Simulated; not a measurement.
# SiC (P6_3mc): V_C (site 2), q = −2, part 2 of 2

How does the lattice of SiC (P6_3mc) respond to V_C (site 2) at charge −2, and which states lie at the filling edge? The model is a cell of 108 host atoms with 1 C taken out.

Plane-wave PAW DFT, r2SCAN and HSE06; relaxation and single points of a defect supercell at fixed charge in a uniform background.

So far. Step 2 (Geometry, r2SCAN): Among the atoms that came to bonding distance: Si50–Si62 2.45 Å (from 3.08); Si98–Si62 2.45 Å (from 3.08); Si101–Si62 2.52 Å (from 3.08).

In doubt: a hybrid run on one k-point, which bears on gaps, levels and energies.

## (3) Relaxing the atoms, HSE06

Level of this step: plane-wave PAW DFT, HSE06; relaxation of all atoms of a supercell at fixed charge in a uniform background; PAW set soft_1.

A change of functional changes the forces, most of all where a carrier localises, so the structure is relaxed again under HSE06.

Input file qm2.hrelax/input.yaml:

```yaml
crystal:
  checkpoint: "../qm2.relax.run"
  host: checkpoint
total_charge: -2
basis:
  ecutwfc: 420
  xc_grid: 2
hamiltonian:
  xc: hse06
  pseudopotentials: { kind: paw, paw: { folder: soft_1 } }
kpoints:
  mp_grid: { grid: [1, 1, 1], shift: [0.25, 0.25, 0.25] }
scf:
  occupations: { method: fixed }
  max_iter: 60
output:
  forces: true
  charged_corrections:
    epsilon: [7.09, 7.09, 7.35]
    static_epsilon: [10.43, 10.43, 10.95]
    defect_position: [0.666667, 0.666667, 0.374367]
relax:
  f_tol: 0.03
  max_steps: 40
  escape_saddle: false
checkpoint:
  write: "../qm2.hrelax.run"
  compress: false
  write_wavefunctions: true
  write_every: 100000
```

Run with:

```sh
$ dft run input.yaml --threads 4 --pin off --max-ram 14131MiB --backend cpu --events-out ev --progress --plain --runs-dir out
```

Numbers of over 12 decimals in the logs are rounded to 6 here.

What it wrote:

```text
[...]
Warning: kpoints.mp_grid.shift: disabling space-group detection — at a shift other than 0 and half a step a hybrid functional's run that is held to the crystal's symmetry can end above its lowest state, and by default nothing tells of it, so the full k-mesh [...]
crystal.checkpoint: the structure is that of <dir>, a `relax` run, at its step 10: its result, under r2scan at a charge of -2 e; 107 atoms read, 0 with a starting moment; this deck's functional is hse06; no density is read with it (checkpoint.read); [...]
exact exchange: scf.exx.singularity resolves to wigner_seitz, which cuts the screened interaction at the faces of the exchange supercell's Wigner-Seitz cell, so that each pair interacts once, at the shortest of its separations (the periodic images that this [...]
[...]
davidson cushion auto → on  (no smearing: the cushion is to keep the highest requested band from converging to the state above it; pin scf.eigensolver.cushion to override)
Crystal: 107 atoms, lattice volume = 1116.095 Å³
Basis set: ecut = 420 eV, 21747 PW (Γ), exchange–correlation on 128×128×216 points (8 copies of the dense FFT grid, shifted against one another)
Bands: 322, of which v1, the nominal top of the filled ones, is band 215 counted from 1 (214 counted from 0)
Symmetry: 1 space group operations
k-points: 1
[...]
SCF iter   1: F=—  HF=-47707.100645 eV  |F-HF|=—  |Δ(HF+E_count)|=         —  Δρ=1.33e-1  dr2=2.44e2  ethr=1.00e-1  ⟨swp⟩=6.0  Hψ=1273  notcnv=0
[...]
SCF iter  14: F=-47633.145117 eV  HF=-47633.145117 eV  |F-HF|=1.71e-8  |Δ(HF+E_count)|=   2.71e-7  Δρ=2.16e-6  dr2=5.84e-8  ethr=1.05e-10  ⟨swp⟩=4.0  Hψ=885  notcnv=0
SCF 1 converged in 14 iterations: F = -47633.145117 eV  dr2 = 5.84e-8
[...]
Exchange kernel: α = 0.2500, screened, ω = 0.2079 Å⁻¹, Wigner–Seitz truncation, v(0) = 889.3180 eV·Å³, q-mesh 1×1×1, nearest image of the exchange supercell L = 9.24 Å, pair-density grid 40×40×72, without the augmentation charges, whose exchange is taken in [...]
Frozen-core exchange: fock
[...]
SCF iter   9: F=-47667.191378 eV  HF=-47667.191393 eV  |F-HF|=1.53e-5  |Δ(HF+E_count)|=   5.87e-5  Δρ=2.05e-5  dr2=2.45e-5  ethr=7.13e-8  ⟨swp⟩=3.0  Hψ=774  notcnv=0
SCF 2 stopped early in 9 iterations: F = -47667.191378 eV  dr2 = 2.45e-5
  Residual-converged pass: ⟨swp⟩=5.0  Hψ=919  notcnv=0  max |occ|·‖R‖ = 5.9e-6 eV (tolerance 6.7e-6 eV)  dr2=2.36e-5  dr2_onsite=2.31e-7  max |Δocc| = 0.0e0
hybrid outer 1: dexx = +1.470e-1 eV, tail = 7.61e-5 eV
SCF iter   1: F=—  HF=-47667.190579 eV  |F-HF|=—  |Δ(HF+E_count)|=         —  Δρ=1.34e-5  dr2=3.00e-6  ethr=8.84e-8  ⟨swp⟩=7.0  Hψ=802  notcnv=0
[...]
SCF iter   4: F=-47667.190580 eV  HF=-47667.190580 eV  |F-HF|=1.61e-9  |Δ(HF+E_count)|=   7.96e-8  Δρ=1.65e-6  dr2=1.94e-8  ethr=1.12e-10  ⟨swp⟩=3.0  Hψ=784  notcnv=0
SCF 3 converged in 4 iterations: F = -47667.190580 eV  dr2 = 1.94e-8
[...]
hybrid outer 2: dexx = +9.472e-7 eV, tail = 4.30e-8 eV, Δε = 7.25e-4 eV (about 2.11e-5 eV left of the loop's levels), ΔF = 2.01e-3 eV/Å (tail 3.78e-4)
relax step   1: F+E_penalty+E_count = -47667.19057997 eV  Δ(F+E_penalty+E_count) = +0.000e0 eV  max|allowed force component| = 1.333e-1 eV/Å  Δτ_max = 0.0000 Å  (27 SCF iters, accepted)
[...]
relax step   2: F+E_penalty+E_count = -47667.19245309 eV  Δ(F+E_penalty+E_count) = -1.873e-3 eV  max|allowed force component| = 1.053e-1 eV/Å  Δτ_max = 0.0055 Å  (12 SCF iters, dr2 threshold 1.11e-6 eV, accepted)
relax step   3: F+E_penalty+E_count = -47667.19391550 eV  Δ(F+E_penalty+E_count) = -1.462e-3 eV  max|allowed force component| = 4.026e-2 eV/Å  Δτ_max = 0.0118 Å  (13 SCF iters, accepted)
[...]
relax step   4: F+E_penalty+E_count = -47667.19431395 eV  Δ(F+E_penalty+E_count) = -3.985e-4 eV  max|allowed force component| = 8.066e-3 eV/Å  Δτ_max = 0.0094 Å  (13 SCF iters, accepted)
hybrid SCF converged: 2 outer / 13 inner (+0 warm-up), last move |dexx| = 3.01e-9 eV, tail = 1.05e-8 eV
Stability not checked: this state was not tested for a lower state beside it, because the functional holds exact exchange (a hybrid, or Hartree-Fock), whose exchange loop this test does not read (fock_operator; see scf.lower_state_search)
Free energy (F): -47667.194314 eV
[...]
Internal energy: -47667.194314 eV  (E = F + TS)
E sigma→0 (E₀):  -47667.194314 eV
Fermi energy:    10.437830 eV
[...]
--- Forces (eV/Å), atoms counted from 1 ---
  atom   1  Si     0.00048607    -0.00024275    -0.00124597
  atom   2  Si    -0.00053737    -0.00036822     0.00213495
  [... 29 atoms left out ...]
  atom  32  C      0.00102265    -0.00007133     0.00270578
  [... 17 atoms left out ...]
  atom  50  Si    -0.00651618     0.00225535     0.00261909
  [... 11 atoms left out ...]
  atom  62  Si    -0.00066870     0.00038179     0.00085547
  [... 5 atoms left out ...]
  atom  68  C      0.00061658    -0.00388231    -0.00005997
  [... 1 atom left out ...]
  atom  70  C      0.00072528    -0.00094878    -0.00041639
  [... 9 atoms left out ...]
  atom  80  C      0.00216987     0.00355590     0.00083794
  [... 11 atoms left out ...]
  atom  92  C      0.00069799    -0.00194827     0.00335870
  [... 5 atoms left out ...]
  atom  98  Si    -0.00659925     0.00573051     0.00166757
  [... 2 atoms left out ...]
  atom 101  Si     0.00421373    -0.00264672     0.00329641
  [... 4 atoms left out ...]
  atom 106  C      0.00197621     0.00337536     0.00491465
  [... 1 atom left out ...]
  max |Σ_I F_I| component: 9.97e-5 eV/Å
[...]
--- Band table (eV) ---
[...]
guard bands above this table: 30 of the run's 322 bands. The solve was not asked for them (output.publish_guard_bands: true or output.eigenvalues: true publishes all)
--- Relaxed structure (4 steps of the walk, 4 accepted, 0 SCFs on fresh bases) ---
  F+E_penalty+E_count = -47667.19431395 eV   max|allowed force component| = 8.066e-3 eV/Å
  atoms:
    - { symbol: Si, position: [0.111319, 0.221430, 0.832977] }
    - { symbol: Si, position: [0.222657, 0.110066, 0.333103] }
    [... 29 atoms left out ...]
    - { symbol: C, position: [-0.006139, 0.670321, 0.373415] }
    [... 17 atoms left out ...]
    - { symbol: Si, position: [0.545777, 0.453085, 0.328514] }
    [... 11 atoms left out ...]
    - { symbol: Si, position: [0.593520, 0.739120, 0.343984] }
    [... 5 atoms left out ...]
    - { symbol: C, position: [0.337237, 0.664649, 0.376333] }
    [... 1 atom left out ...]
    - { symbol: C, position: [0.561244, 0.771511, 0.210163] }
    [... 9 atoms left out ...]
    - { symbol: C, position: [0.668109, -0.004534, 0.376298] }
    [... 11 atoms left out ...]
    - { symbol: C, position: [0.662410, 0.338922, 0.373418] }
    [... 5 atoms left out ...]
    - { symbol: Si, position: [0.879843, 0.786987, 0.328396] }
    [... 2 atoms left out ...]
    - { symbol: Si, position: [0.656824, 0.675795, 0.497652] }
    [... 4 atoms left out ...]
    - { symbol: C, position: [0.884926, 0.780188, 0.541172] }
    [... 1 atom left out ...]
```

Elapsed: 27 min, on 4 threads of Arm Neoverse V1, shared host; peak memory 3.4 GiB.

Relaxation path:

```csv
step,energy less that of the first step (eV),largest force component (eV/Å)
1,0.0000,0.1333
2,-0.0019,0.1053
3,-0.0033,0.0403
4,-0.0037,0.0081
```

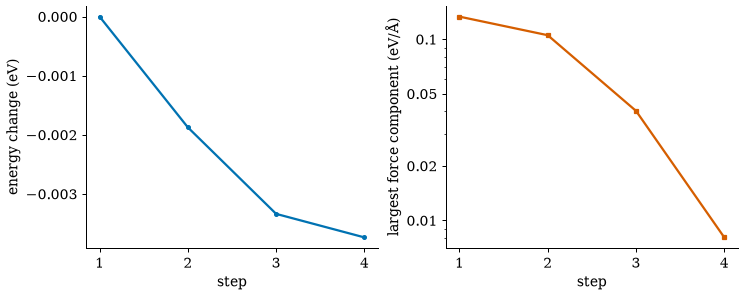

Energy and largest force along the relaxation.

The atoms that moved most (Å):

```csv
atom,dx,dy,dz,length
Si62,-0.022,0.011,-0.010,0.026
C80,0.001,-0.011,-0.003,0.011
C68,0.008,0.004,-0.004,0.010
```

The largest force component ends at 0.0081 eV/Å, within the tolerance of 0.03 eV/Å. The energy fell by 0.00 eV.

The atoms nearest to the centre after the run:

| atom | distance (Å) |
| --- | --- |
| Si62 | 1.252 |
| Si98 | 1.845 |
| Si50 | 1.848 |
| Si101 | 1.869 |
| C70 | 2.997 |
| C32 | 3.005 |
| C92 | 3.008 |
| C80 | 3.030 |
| C68 | 3.033 |
| C106 | 3.066 |
| C59 | 3.070 |

## (4) Single point on the relaxed structure

This run also reports how far each state near the gap is spread.

Input file qm2.hybq/input.yaml:

```yaml
crystal:
  checkpoint: "../qm2.hrelax.run"
  host: checkpoint
total_charge: -2
basis:
  ecutwfc: 420
  xc_grid: 2
hamiltonian:
  xc: hse06
  pseudopotentials: { kind: paw, paw: { folder: soft_1 } }
kpoints:
  mp_grid: { grid: [1, 1, 1], shift: [0.25, 0.25, 0.25] }
scf:
  occupations: { method: fixed }
  max_iter: 60
output:
  forces: true
  charged_corrections:
    epsilon: [7.09, 7.09, 7.35]
    static_epsilon: [10.43, 10.43, 10.95]
    defect_position: [0.666667, 0.666667, 0.374367]
  eigenvalues: true
  eigenstates: { localisation: true }
  populations: true
checkpoint:
  read: "../qm2.hrelax.run"
  write: "../qm2.hybq.run"
  compress: false
  write_wavefunctions: false
  write_every: 100000
```

What it wrote:

```text
[...]
Crystal: 107 atoms, lattice volume = 1116.095 Å³
Basis set: ecut = 420 eV, 21747 PW (Γ), exchange–correlation on 128×128×216 points (8 copies of the dense FFT grid, shifted against one another)
Bands: 322, of which v1, the nominal top of the filled ones, is band 215 counted from 1 (214 counted from 0)
Symmetry: 1 space group operations
k-points: 1
[...]
Stability of the state it starts from, as read at its close in the unpolarized treatment: not read, because the functional holds exact exchange (a hybrid, or Hartree-Fock), whose exchange loop this test does not read (fock_operator)
[...]
Frozen-core exchange: fock
[...]
SCF iter   2: F=-47667.194314 eV  HF=-47667.194314 eV  |F-HF|=8.90e-9  |Δ(HF+E_count)|=  8.00e-11  Δρ=3.60e-7  dr2=9.35e-9  ethr=1.87e-12 (applied; sched 1.38e-12)  ⟨swp⟩=5.0  Hψ=921  notcnv=0
SCF 1 converged in 2 iterations: F = -47667.194314 eV  dr2 = 9.35e-9
[...]
atom  98  Si    -0.00658376     0.00572094     0.00167010
  [... 2 atoms left out ...]
  atom 101  Si     0.00419028    -0.00263286     0.00329018
[...]
atom 106  C      0.00196583     0.00338118     0.00491053
  [... 1 atom left out ...]
  max |Σ_I F_I| component: 2.97e-5 eV/Å
[...]
F Makov-Payne    = n/a  (the rows are of the electrons' constant alone; dft place-levels tells what screens the charge)
[...]
--- Band table (eV) ---
[...]
--- Löwdin populations: 107 sites ---
  site symbol       q [e]
     0     Si      2.9708
     1     Si      2.9639
[...]
31      C      4.9257
[...]
49     Si      3.3710
[...]
61     Si      3.4735
[...]
67      C      4.9609
  [... 1 atom left out ...]
    69      C      4.9449
[...]
79      C      4.9607
  [... 11 atoms left out ...]
    91      C      4.9259
  [... 5 atoms left out ...]
    97     Si      3.3723
  [... 2 atoms left out ...]
   100     Si      3.4328
  [... 4 atoms left out ...]
   105      C      4.9354
  [... 1 atom left out ...]
  spilling = 0.010323 (of n_electrons = 430.000000)
[key lines of the parts left out:]
Free energy (F): -47667.194314 eV
Fermi energy:    10.437836 eV
```

The job ended after 5.2 min (4 threads; peak memory 3.7 GiB).

States next to the filling edge at the first k-point, on the run's own zero (eigenstates.tsv). The participation number counts the atoms that a state is spread over, of 107; bands count from 0.

```csv
spin,band,energy (eV),occupation,participation,largest share on,share
both,209,8.233,2.00,68.2,C20,0.04
both,210,8.375,2.00,58.8,C44,0.04
both,211,8.400,2.00,54.0,C70,0.06
both,212,8.508,2.00,68.2,C68,0.04
both,213,10.275,2.00,11.1,Si50,0.17
both,214,10.438,2.00,12.1,Si101,0.21
both,215,12.163,0.00,89.4,Si99,0.02
both,216,12.224,0.00,87.0,Si63,0.02
both,217,12.434,0.00,73.4,Si50,0.04
both,218,12.516,0.00,85.4,Si28,0.02
both,219,12.759,0.00,88.4,Si62,0.03
```

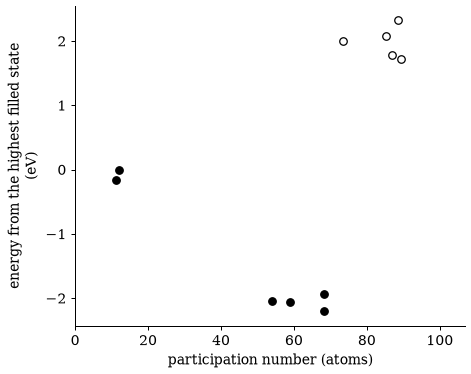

States next to the filling edge at the first k-point: energy against spread. Filled marks are occupied, open marks empty.

Under HSE06 at one point at (¼, ¼, ¼), the highest filled state is spread over 12 of 107 atoms, and the lowest empty one, 1.72 eV above it, is spread over 89 of 107 atoms.

Valence electrons by atom (Löwdin), nearest atoms first, with the excess over far atoms of the same element, which can also hold differences between inequivalent host sites (the log counts sites from 0):

| atom | distance from the centre (Å) | electrons | excess |
| --- | --- | --- | --- |
| Si62 | 1.25 | 3.474 | 0.493 |
| Si98 | 1.85 | 3.372 | 0.392 |
| Si50 | 1.85 | 3.371 | 0.391 |
| Si101 | 1.87 | 3.433 | 0.453 |
| C70 | 3.00 | 4.945 | -0.020 |
| C32 | 3.01 | 4.926 | -0.039 |
| C92 | 3.01 | 4.926 | -0.039 |
| C80 | 3.03 | 4.961 | -0.004 |

## (5) Results

```yaml
charge: −2
total_moment: none, the run has no spin polarisation
energy_gained_in_the_first_finished_relaxation_of_this_state_as_set_up: 5.03 eV, from the randomly displaced start
largest_displacement_from_the_ideal_sites_hse06: 0.63 Å, counted against the far atoms
atoms_nearest_to_the_centre_hse06: Si 1.25, Si 1.85, Si 1.85, Si 1.87, C 3.00, C 3.01, C 3.01, C 3.03, C 3.03 Å
highest_filled_state_at_the_first_k_point: spread over 12 of 107 atoms
lowest_empty_state_at_the_first_k_point: 1.72 eV above it, spread over 89 of 107 atoms
```

At charge −2 the cell relaxes by 5.03 eV from its start (a figure that depends in part on that start) in its first finished relaxation; after the last one (HSE06) atoms stand up to 0.63 Å from the ideal sites; at the first k-point the highest filled state is spread over 12 of 107 atoms and the lowest empty one lies 1.72 eV above it. The energy fell by 5.029 eV from the randomly displaced start; against the sites as typed, Si62 ends farthest off, by 0.66 Å, once the mean shift is taken out. Under HSE06, first to last step the energy falls by 0.004 eV; the largest move, 0.026 Å, is that of Si62. Keep in mind: one k-point off the zone centre stands for the whole zone.

[Logs are printed without paths, hosts, clocks, repeated set-up lines and the standing remarks that a program may print on its own settings, such as how far it seeks lower states.]

[Hosts, paths, dates, database ids (printed as entryN), source tags and the programs' standing remarks are cut or masked in the printed files.]

[A defect's name tells the site on which it was built; relaxed atoms can leave that site.]

[For some hosts the program warned that the k-mesh of the response run may be too coarse for force constants and the static dielectric constant; such warnings are not shown here.]
